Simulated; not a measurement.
**V_N (site 1) in Be3N2 (P6_3/mmc), charge +3**

One charge state (+3) of a vacancy in Be3N2 (P6_3/mmc), run in a cell of 120 host atoms with 1 N taken out.

Method: plane-wave PAW DFT, PBEsol; relaxation and single points of a defect supercell at fixed charge in a uniform background.

### 1. Set-up

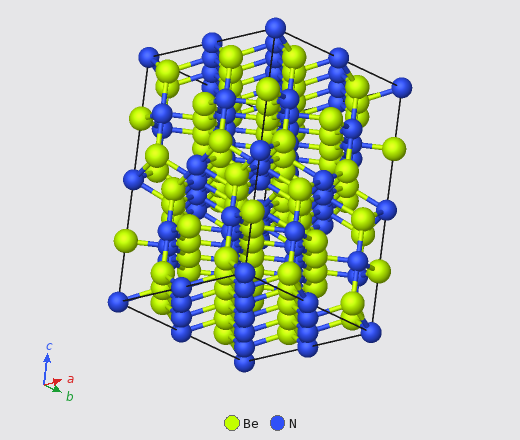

The starting structure, seen from a free direction (beryllium green, nitrogen blue). Some periodic images of atoms are drawn too.

The cell holds 119 atoms: 72 Be and 47 N. Its edges and angles: a = 9.829 Å, b = 9.829 Å, c = 9.710 Å, α = 90.0°, β = 90.0°, γ = 120.0°. It derives from Be3N2 (space group P6_3/mmc). Nearest the centre at fractional (0.500, 0.500, 0.500): Be42 at 1.81 Å, Be95 at 1.81 Å, Be94 at 1.81 Å, Be70 at 1.81 Å, Be101 at 1.81 Å, Be6 at 1.81 Å, Be103 at 2.43 Å, Be106 at 2.43 Å. The cell carries charge +3.

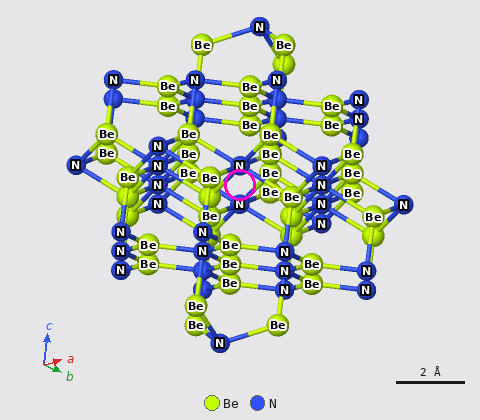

The atoms within 5 Å of the centre. A ring marks the centre wherever it is empty.

Known beforehand: the electronic dielectric constant, (4.54, 4.54, 5.47), and the static one, (11.71, 11.71, 32.82), from a response run on this crystal (DFPT, PBEsol) at that run's own cell.

The cell's shortest repeat is 9.7 Å.

### 2. Relaxation, PBEsol

Each atom starts 0.05 Å or so off its site in a random direction: a symmetric start keeps its symmetry, and would miss off-centre moves and Jahn–Teller distortions. Forces are taken at one point at (¼, ¼, ¼). The cell holds 3 electrons fewer than the neutral one, with a uniform background that keeps it neutral on the whole.

qp3.relax/input.yaml

```yaml
crystal:
  lattice:
    - [4.25594168, 2.45716908, 0.0]
    - [-4.25594168, 2.45716908, 0.0]
    - [0.0, 0.0, 9.71005664]
  atoms:
    - { symbol: Be, position: [0.0, 0.66666667, 0.07824696] }
    - { symbol: Be, position: [0.33333333, 0.33333333, 0.07824696] }
    - { symbol: Be, position: [0.66666667, 0.0, 0.07824696] }
    - { symbol: Be, position: [0.0, 0.33333333, 0.57824696] }
    - { symbol: Be, position: [0.33333333, 0.0, 0.57824696] }
    - { symbol: Be, position: [0.66666667, 0.66666667, 0.57824696] }
    - { symbol: Be, position: [0.0, 0.33333333, 0.92175304] }
    - { symbol: Be, position: [0.33333333, 0.0, 0.92175304] }
    - { symbol: Be, position: [0.66666667, 0.66666667, 0.92175304] }
    - { symbol: Be, position: [0.0, 0.66666667, 0.42175304] }
    - { symbol: Be, position: [0.33333333, 0.33333333, 0.42175304] }
    - { symbol: Be, position: [0.66666667, 0.0, 0.42175304] }
    - { symbol: Be, position: [0.0, 0.0, 0.25] }
    - { symbol: Be, position: [0.33333333, 0.66666667, 0.25] }
    - { symbol: Be, position: [0.66666667, 0.33333333, 0.25] }
    - { symbol: Be, position: [0.0, 0.0, 0.75] }
    - { symbol: Be, position: [0.33333333, 0.66666667, 0.75] }
    - { symbol: Be, position: [0.66666667, 0.33333333, 0.75] }
    - { symbol: "N", position: [0.0, 0.0, 0.0] }
    - { symbol: "N", position: [0.33333333, 0.66666667, 0.0] }
    - { symbol: "N", position: [0.66666667, 0.33333333, 0.0] }
    - { symbol: "N", position: [0.0, 0.0, 0.5] }
    - { symbol: "N", position: [0.33333333, 0.66666667, 0.5] }
    - { symbol: "N", position: [0.66666667, 0.33333333, 0.5] }
    - { symbol: "N", position: [0.0, 0.66666667, 0.25] }
    - { symbol: "N", position: [0.33333333, 0.33333333, 0.25] }
    - { symbol: "N", position: [0.66666667, 0.0, 0.25] }
    - { symbol: "N", position: [0.0, 0.33333333, 0.75] }
    - { symbol: "N", position: [0.33333333, 0.0, 0.75] }
    - { symbol: "N", position: [0.66666667, 0.66666667, 0.75] }
  supercell: [2, 2, 1]
  defects: [{ vacancy: 111 }]
total_charge: 3
basis:
  ecutwfc: 420
  xc_grid: 2
hamiltonian:
  xc: pbesol
kpoints:
  mp_grid: { grid: [1, 1, 1], shift: [0.25, 0.25, 0.25] }
scf:
  occupations: { method: fixed }
  max_iter: 100
output:
  forces: true
  charged_corrections:
    epsilon: [4.54, 4.54, 5.47]
    static_epsilon: [11.71, 11.71, 32.82]
relax:
  f_tol: 0.02
  max_steps: 80
  random_displacement: { amplitude: 0.05, seed: 2719 }
checkpoint:
  write: "../qp3.relax.run"
  compress: false
  write_wavefunctions: true
  write_every: 100000
```

On the command line:

```sh
$ dft run input.yaml --threads 4 --pin off --max-ram 7536MiB --backend cpu --events-out ev --progress --plain --runs-dir out
```

Numbers of over 12 decimals in the logs are rounded to 6 here.

The program printed:

```text
[... repeated set-up lines and file paths are left out, and long positions are rounded to six places ...]
Engine: dft, aarch64-unknown-linux-gnu
Pseudopotentials: kind: paw
Pseudopotential: Be, paw, valence charge 2, recommended cutoff 420 eV (normal), Be.paw
Pseudopotential: N, paw, valence charge 5, recommended cutoff 420 eV (normal), N.paw
Functional definition: PBEsol
  exchange = pbesol_x
  correlation = pbesol_c
Crystal: 119 atoms, lattice volume = 812.349 Å³
Basis set: ecut = 420 eV, 15933 PW (Γ), exchange–correlation on 144×144×144 points (8 copies of the dense FFT grid, shifted against one another)
Bands: 307, of which v1, the nominal top of the filled ones, is band 188 counted from 1 (187 counted from 0)
Symmetry: 1 space group operations
k-points: 1
Non-local potential: Be, projectors of the file, l = 0: 2, l = 1: 2, l = 2: 1
Non-local potential: N, projectors of the file, l = 0: 2, l = 1: 2, l = 2: 1
PAW form: soft (Blöchl's): semilocal exchange-correlation on the pseudo side does not see the compensation charge
PAW frozen core: Be, regenerated for the run's functional, and the local potential with it (the file was generated under x = pbe(κ = 0.804, μ = 0.219515), c = pbe(β = 0.066725))
PAW frozen core: N, regenerated for the run's functional, and the local potential with it (the file was generated under x = pbe(κ = 0.804, μ = 0.219515), c = pbe(β = 0.066725))
PAW one-centre angular grid: Be, 110 points (default); XC on 64 Gauss nodes
PAW one-centre angular grid: N, 110 points (default); XC on 64 Gauss nodes
Initial density: superposition of atomic densities (neutral atoms scaled as one to the charged cell's electrons: chi_scale 0, normalization atom), corrected by the library's trained network
Initial wavefunctions: pseudopotential atomic-orbital guess
Functional: x = pbesol(κ = 0.804, μ = 0.123457), c = pbesol(β = 0.046)
SCF iter   1: F=—  HF=-24446.331881 eV  |F-HF|=—  |Δ(HF+E_count)|=         —  Δρ=1.16e-2  dr2=7.10e0  ethr=1.77e-3  ⟨swp⟩=6.0  Hψ=1131  notcnv=0  defer=115
preconditioner: auto → Resta (q_TF=auto, 2.400 Å⁻¹)  ε∞=3.7  [insulator: Δε(μ)=0.242 eV  Ē_g=15.367 eV  n_scr=198 (ndim 8)  ℏωp=25.3 eV  f_vac=0.000  ε∞_Penn≈3.7]
SCF iter   2: F=—  HF=-24445.898874 eV  |F-HF|=—  |Δ(HF+E_count)|=   4.33e-1  Δρ=8.53e-3  dr2=1.37e0  ethr=1.77e-3  ⟨swp⟩=3.0  Hψ=319  notcnv=0  defer=117
SCF iter   3: F=—  HF=-24445.647022 eV  |F-HF|=—  |Δ(HF+E_count)|=   2.52e-1  Δρ=4.21e-3  dr2=2.68e-1  ethr=3.65e-4  ⟨swp⟩=3.0  Hψ=229  notcnv=0  defer=117
SCF iter   4: F=—  HF=-24445.589526 eV  |F-HF|=—  |Δ(HF+E_count)|=   5.75e-2  Δρ=2.22e-3  dr2=7.24e-2  ethr=7.14e-5  ⟨swp⟩=3.0  Hψ=440  notcnv=0  defer=117
SCF iter   5: F=—  HF=-24445.583923 eV  |F-HF|=—  |Δ(HF+E_count)|=   5.60e-3  Δρ=1.77e-3  dr2=6.75e-2  ethr=1.93e-5  ⟨swp⟩=3.0  Hψ=345  notcnv=0  defer=117
SCF iter   6: F=—  HF=-24445.578346 eV  |F-HF|=—  |Δ(HF+E_count)|=   5.58e-3  Δρ=6.52e-4  dr2=7.35e-3  ethr=1.80e-5  ⟨swp⟩=2.0  Hψ=193  notcnv=0  defer=117
SCF iter   7: F=—  HF=-24445.577576 eV  |F-HF|=—  |Δ(HF+E_count)|=   7.70e-4  Δρ=2.26e-4  dr2=8.65e-4  ethr=1.95e-6  ⟨swp⟩=1.0  Hψ=307  notcnv=0  defer=117
SCF iter   8: F=—  HF=-24445.577454 eV  |F-HF|=—  |Δ(HF+E_count)|=   1.22e-4  Δρ=8.50e-5  dr2=6.43e-5  ethr=2.30e-7  ⟨swp⟩=3.0  Hψ=337  notcnv=0  defer=117
SCF iter   9: F=-24445.577441 eV  HF=-24445.577445 eV  |F-HF|=4.62e-6  |Δ(HF+E_count)|=   8.43e-6  Δρ=4.01e-5  dr2=9.92e-6  ethr=2.66e-9  ⟨swp⟩=2.0  Hψ=854  notcnv=0
SCF 1 converged in 9 iterations: F = -24445.577441 eV  dr2 = 9.92e-6
  greatest PAW one-centre occupation: 0.790 electrons in one spin orbital (limit 2), on the N atom at site 114 (counted from 0), in its partial waves of l = 0
relax step   1: F+E_penalty+E_count = -24445.57744075 eV  Δ(F+E_penalty+E_count) = +0.000e0 eV  max|allowed force component| = 1.837e0 eV/Å  Δτ_max = 0.0000 Å  (9 SCF iters, dr2 threshold 1.00e-5 eV, accepted)
[... the SCF cycles and remarks between the steps are left out from here to the last step ...]
relax step   2: F+E_penalty+E_count = -24447.75519300 eV  Δ(F+E_penalty+E_count) = -2.178e0 eV  max|allowed force component| = 1.292e0 eV/Å  Δτ_max = 0.0976 Å  (13 SCF iters, dr2 threshold 1.00e-4 eV, accepted)
relax step   3: F+E_penalty+E_count = -24450.34969287 eV  Δ(F+E_penalty+E_count) = -2.594e0 eV  max|allowed force component| = 7.899e-1 eV/Å  Δτ_max = 0.1950 Å  (6 SCF iters, dr2 threshold 1.00e-4 eV, accepted)
relax step   4: F+E_penalty+E_count = -24450.76998446 eV  Δ(F+E_penalty+E_count) = -4.203e-1 eV  max|allowed force component| = 4.705e-1 eV/Å  Δτ_max = 0.1631 Å  (5 SCF iters, dr2 threshold 1.00e-4 eV, accepted)
relax step   5: F+E_penalty+E_count = -24450.88650126 eV  Δ(F+E_penalty+E_count) = -1.165e-1 eV  max|allowed force component| = 1.075e-1 eV/Å  Δτ_max = 0.0464 Å  (5 SCF iters, dr2 threshold 7.85e-5 eV, accepted)
relax step   6: F+E_penalty+E_count = -24450.89561531 eV  Δ(F+E_penalty+E_count) = -9.114e-3 eV  max|allowed force component| = 1.717e-2 eV/Å  Δτ_max = 0.0190 Å  (5 SCF iters, dr2 threshold 7.22e-7 eV, accepted)
iter 1 solved again at ethr=1.53e-10 eV; its pass at ethr=3.10e-3 eV (dr2=5.74e-7 eV) is discarded
SCF iter   1: F=—  HF=-24450.894747 eV  |F-HF|=—  |Δ(HF+E_count)|=         —  Δρ=9.20e-6  dr2=5.73e-7  ethr=1.53e-10  ⟨swp⟩=1.0  Hψ=694  notcnv=0  defer=113
SCF iter   2: F=—  HF=-24450.895616 eV  |F-HF|=—  |Δ(HF+E_count)|=   8.69e-4  Δρ=2.93e-6  dr2=5.14e-8  ethr=2.66e-11  ⟨swp⟩=2.0  Hψ=872  notcnv=0
SCF iter   3: F=-24450.895616 eV  HF=-24450.895616 eV  |F-HF|=1.97e-9  |Δ(HF+E_count)|=   2.65e-9  Δρ=1.64e-6  dr2=1.68e-8  ethr=1.37e-11  ⟨swp⟩=1.0  Hψ=656  notcnv=0
SCF 7 converged in 3 iterations: F = -24450.895616 eV  dr2 = 1.68e-8
relax step   7: F+E_penalty+E_count = -24450.89561556 eV  Δ(F+E_penalty+E_count) = -2.517e-7 eV  max|allowed force component| = 1.721e-2 eV/Å  Δτ_max = 0.0000 Å  (3 SCF iters, accepted)
NSCF: frozen V_eff on 1 k-points
the band table was solved once a step of the walk had ended and its energy, with any forces and stress, was formed, with the checks that follow a solve (1645 applications of the Hamiltonian). They found nothing against the state; [...]
SCF converged after 3 iterations
Free energy (F): -24450.895616 eV
Harris-Foulkes:  -24450.895616 eV  (|F-HF|=1.97e-9)
Internal energy: -24450.895616 eV  (E = F + TS)
E sigma→0 (E₀):  -24450.895616 eV
Fermi energy:    7.541472 eV
--- Per-component energies (eV) ---
  E_band       = 612.010411
  E_kinetic    = 7792.866142
  E_local      = -10025.358924  (includes V_loc(G=0)·N_el)
  E_nonlocal   = 2472.320449
  E_hartree    = 3255.751162
  E_xc         = -4246.342844
  E_vxc        = -5118.744760  (∫ρ·V_xc dr)
  E_paw        = -9896.733026  (= ΣΔE_a)
  E_vpaw       = -1020.579178  (= ΣTr[D̂ρ^β])
  E_aug_tail   = 0.004530  (compensation charges beyond the density's cutoff)
  E_ewald      = -13805.410005
  E_core_change = 2.006900  (= ΣΔE_core)
  E_smearing   = -0.000000  (= −TS)
  E_closure    = 0.000000  (closes the sum)
  E_deformation_potential = 55.654103  (in the stress; not in F)
  Σ components = -24450.895616   (vs F -24450.895616, Δ=0.00e0)
--- Forces (eV/Å), atoms counted from 1 ---
  atom   1  Be    -0.00130421    -0.00346489    -0.00401672
  atom   2  Be     0.00038057    -0.00004016    -0.00184380
  [... 3 atoms left out ...]
  atom   6  Be     0.00159881     0.00955978     0.00962417
  [... 35 atoms left out ...]
  atom  42  Be     0.00425176     0.00429962    -0.00470963
  [... 11 atoms left out ...]
  atom  54  N     -0.01010137     0.00016489    -0.00087158
  [... 15 atoms left out ...]
  atom  70  Be    -0.00620794     0.00993877    -0.00668794
  [... 12 atoms left out ...]
  atom  83  N      0.00773433     0.00069590     0.00055911
  [... 10 atoms left out ...]
  atom  94  Be     0.00672842    -0.00653017     0.00775494
  atom  95  Be    -0.00834885    -0.00791053     0.00209637
  [... 5 atoms left out ...]
  atom 101  Be     0.00152212    -0.00984186    -0.00833352
  [... 1 atom left out ...]
  atom 103  Be     0.00062839    -0.00537871     0.00012507
  [... 2 atoms left out ...]
  atom 106  Be    -0.00355084     0.00064080    -0.00331477
  [... 13 atoms left out ...]
  max |Σ_I F_I| component: 1.86e-5 eV/Å
--- Charged-cell corrections in eV (Makov–Payne, q = +3.000 e, ε = [11.710, 11.710, 32.820]) ---
  F (periodic)     = -24450.895616  (uncorrected; the corrections below are reported, never added to it)
  E_corr1          = +1.118591  (monopole, q²α_M/2ε̄L, of the cell on which ε is isotropic)
  F Makov-Payne    = -24449.777025  (F + E_corr1; no measured alignment; for a localised charge, not one spread in a band: unchecked)
  no potential alignment in this run, which stands beside a crystal: run the host's input off dft write-host-input, and read the two finished runs by dft place-levels (neither reads a slab, a wire or a sheet, whose cell leaves a vacuum)
--- Band table (eV) ---
  k-point 0: bands = ["-8.2761", "-8.0186", "-7.9994", "-7.9033", [... 299 left out ...] "19.3512", "19.4023", "19.4542", "19.4613"]
--- Relaxed structure (7 steps of the walk, 7 accepted, 0 SCFs on fresh bases) ---
  F+E_penalty+E_count = -24450.89561556 eV   max|allowed force component| = 1.721e-2 eV/Å
  atoms:
    - { symbol: Be, position: [-0.001573, 0.332831, 0.077835] }
    - { symbol: Be, position: [0.164131, 0.164404, 0.075690] }
    [... 3 atoms left out ...]
    - { symbol: Be, position: [0.297429, 0.297729, 0.589111] }
    [... 35 atoms left out ...]
    - { symbol: Be, position: [0.297572, 0.500582, 0.410872] }
    [... 11 atoms left out ...]
    - { symbol: N, position: [0.335398, 0.665136, 0.500018] }
    [... 15 atoms left out ...]
    - { symbol: Be, position: [0.500141, 0.297594, 0.410889] }
    [... 12 atoms left out ...]
    - { symbol: N, position: [0.664913, 0.335545, 0.499860] }
    [... 10 atoms left out ...]
    - { symbol: Be, position: [0.500058, 0.703034, 0.589064] }
    - { symbol: Be, position: [0.702810, 0.500047, 0.589123] }
    [... 5 atoms left out ...]
    - { symbol: Be, position: [0.702919, 0.703035, 0.410858] }
    [... 1 atom left out ...]
    - { symbol: Be, position: [0.500292, 0.500483, 0.244098] }
    [... 2 atoms left out ...]
    - { symbol: Be, position: [0.500080, 0.500231, 0.755949] }
    [... 13 atoms left out ...]
```

It took 1.7 min on 4 threads of Arm Neoverse V1, shared host; peak memory 1.7 GiB; 6.3 min of CPU time.

Step by step:

| step | energy less that of the first step (eV) | largest force component (eV/Å) |
| --- | --- | --- |
| 1 | 0.0000 | 1.8373 |
| 2 | -2.1778 | 1.2920 |
| 3 | -4.7723 | 0.7899 |
| 4 | -5.1925 | 0.4705 |
| 5 | -5.3091 | 0.1075 |
| 6 | -5.3182 | 0.0172 |
| 7 | -5.3182 | 0.0172 |

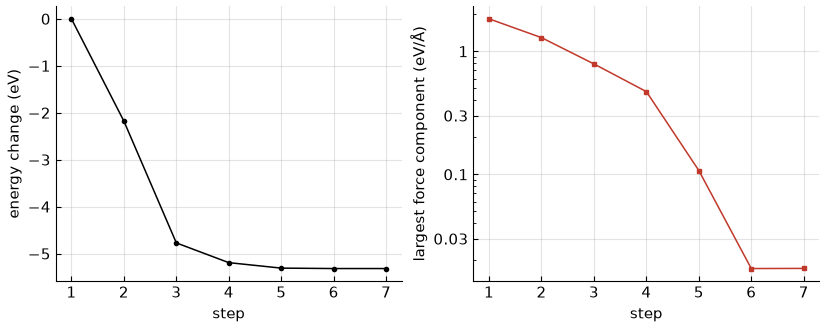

Energy and largest force along the relaxation.

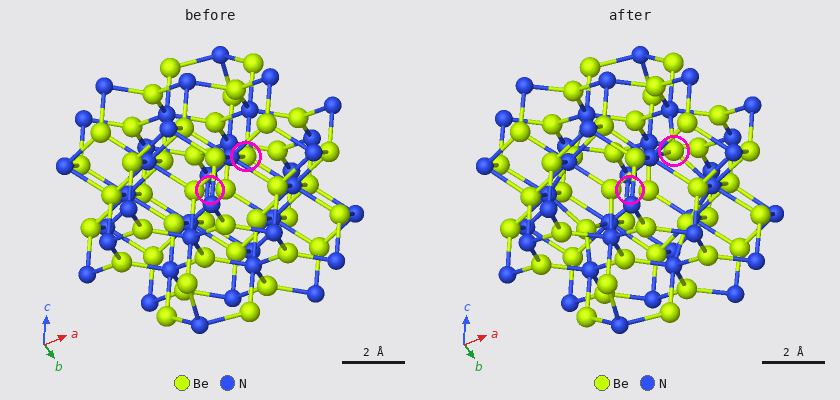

Before and after: the atoms that start within 5 Å of the centre. Be95, which moves most, is ringed if it is among them. A ring with no atom in it marks the empty centre.

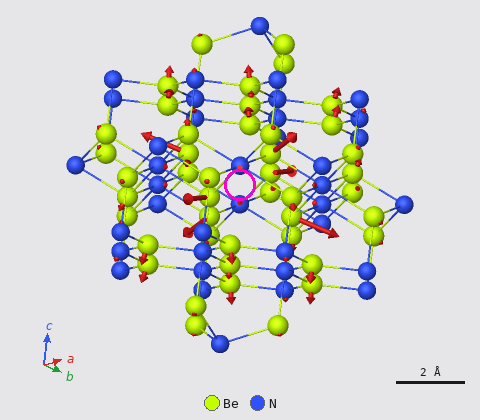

Displacements in the relaxation from the typed sites near the centre, exaggerated, the mean shift taken out; the longest in the cell stands for 0.37 Å. A ring marks the centre wherever it is empty.

The atoms that moved most (Å, from the sites as typed, ahead of the random displacement, the mean shift of all atoms taken out):

| atom | dx | dy | dz | length |
| --- | --- | --- | --- | --- |
| Be95 | 0.309 | 0.175 | 0.106 | 0.371 |
| Be70 | 0.307 | -0.178 | -0.105 | 0.370 |
| Be94 | -0.307 | 0.176 | 0.105 | 0.370 |
| Be101 | 0.001 | 0.354 | -0.106 | 0.370 |
| Be42 | -0.308 | -0.175 | -0.105 | 0.370 |
| Be6 | -0.001 | -0.354 | 0.106 | 0.369 |
| Be77 | 0.013 | -0.022 | 0.108 | 0.111 |
| Be15 | -0.012 | -0.021 | -0.106 | 0.109 |

The largest force component ends at 0.0172 eV/Å, within the tolerance of 0.02 eV/Å. The energy fell by 5.32 eV, counted from the randomly displaced start.

The atoms nearest to the centre after the run:

| atom | distance (Å) |
| --- | --- |
| Be6 | 2.170 |
| Be70 | 2.170 |
| Be42 | 2.172 |
| Be95 | 2.173 |
| Be94 | 2.175 |
| Be101 | 2.175 |
| Be103 | 2.485 |
| Be106 | 2.485 |

(Part 1 of 2 ends here.)

[Logs are printed without paths, hosts, clocks, repeated set-up lines and the standing remarks that a program may print on its own settings, such as how far it seeks lower states.]

[Hosts, paths, dates, database ids (printed as entryN), source tags and the programs' standing remarks are cut or masked in the printed files.]

[A defect's name tells the site on which it was built; relaxed atoms can leave that site.]

[For some hosts the program warned that the k-mesh of the response run may be too coarse for force constants and the static dielectric constant; such warnings are not shown here.]
